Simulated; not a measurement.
# Single-point calculation of CH$_{2}$ClF$_{2}$ (charge −1)

The run: single-point calculation of CH$_{2}$ClF$_{2}$, charge −1. Method and program: RKS B2PLYP (frozen core)/def2-TZVPPD.

The geometry is the reactant side of a reaction. The reaction was set up to form C2–Cl4 and to break F1–C2 (atoms counted from 1 in the order of the input); sticks are drawn by distance alone. The geometry comes from this level: PBE0-D4/def2-TZVPD.

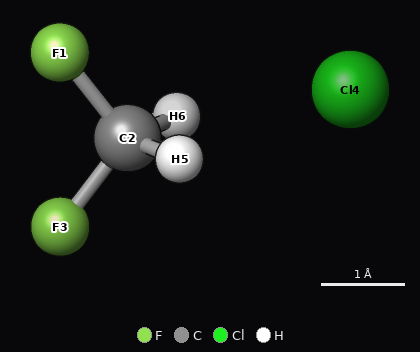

The structure (ball-and-stick view, seen at a tilt; atoms are numbered from 1 in the order of the input). Bond lengths as drawn: C–F 1.37 Å and C–H 1.09 to 1.10 Å.

## Summary

```json
{"quantity": "outcome", "value": "converged"}
{"quantity": "total energy", "value": "−19024.2292 eV"}
{"quantity": "mean-field energy", "value": "−19016.4949 eV"}
{"quantity": "SCF solution under orbital rotations", "value": "stable"}
{"quantity": "hardware", "value": "4 threads of Arm Neoverse V1, 23 GiB of memory available, shared host"}
{"quantity": "wall time", "value": "3.3 s (CPU time 12 s)"}
{"quantity": "peak memory", "value": "0.45 GiB"}
```

## The input
```yaml
crystal:
  periodic: [false, false, false]
  atoms:
    - {symbol: F, position_ang: [-0.408738, -1.525873, 0.537092]}
    - {symbol: C, position_ang: [-0.059629, -0.445785, -0.226787]}
    - {symbol: F, position_ang: [-0.820700, -0.504210, -1.362198]}
    - {symbol: Cl, position_ang: [0.537989, 2.545454, 1.252147]}
    - {symbol: H, position_ang: [0.988449, -0.560147, -0.515706]}
    - {symbol: H, position_ang: [-0.237470, 0.490662, 0.315450]}
basis:
  gaussian: {orbitals: "def2-TZVPPD.json"}
total_charge: -1
hamiltonian: {xc: {name: B2PLYP}}
```

Run as:
```bash
dft run in.yaml --threads 4 --pin off --events-out ev --progress --plain --max-ram 9574MiB
```

## Log
```
Functional definition: B2PLYP
  name "B2PLYP"
  cite "Grimme, J. Chem. Phys. 124, 034108 (2006) doi:10.1063/1.2148954"
  cite "Becke, Phys. Rev. A 38, 3098 (1988) doi:10.1103/PhysRevA.38.3098"
  cite "Lee, Yang & Parr, Phys. Rev. B 37, 785 (1988) doi:10.1103/PhysRevB.37.785"
  parameter a = 0.53
  parameter c = 0.27
  exchange = (1 - a)*b88_x + a*exact_x
  correlation = (1 - c)*lyp_c + c*(mp2_os + mp2_ss)
1224 factors; integrals over basis functions are off by at most 9.6e-4 eV
mean field evaluation 1: about -19014.7869 eV, gradient 2.6e1 eV
mean field evaluation 2: about -19014.8284 eV, gradient 2.6e1 eV
mean field evaluation 4: about -19016.4847 eV, gradient 2.1e0 eV
mean field evaluation 8: about -19016.4948 eV, gradient 5.4e-2 eV
mean field evaluation 16: about -19016.4948 eV, gradient 1.4e-5 eV
mean field -19016.49477339 eV, -698.8432930791 hartree, gradient 7.8e-6 eV, S^2 0.000000; 0 other end points of the search recorded, 0 dependent functions left out
8 core orbitals not correlated: weight in the atoms' cores, before any rotation towards them, 1.000 or more for the frozen orbitals, at most 0.000 for the correlated occupied ones
reference -19016.49494101 eV, -698.8432992390 hartree; 14, 14 occupied and 180, 180 virtual orbitals, 1224 factors
second order -28.64525527 eV of doubles, -0.00000000 eV of singles
Total energy: -19024.22915994 eV, -699.1275265419 hartree
```
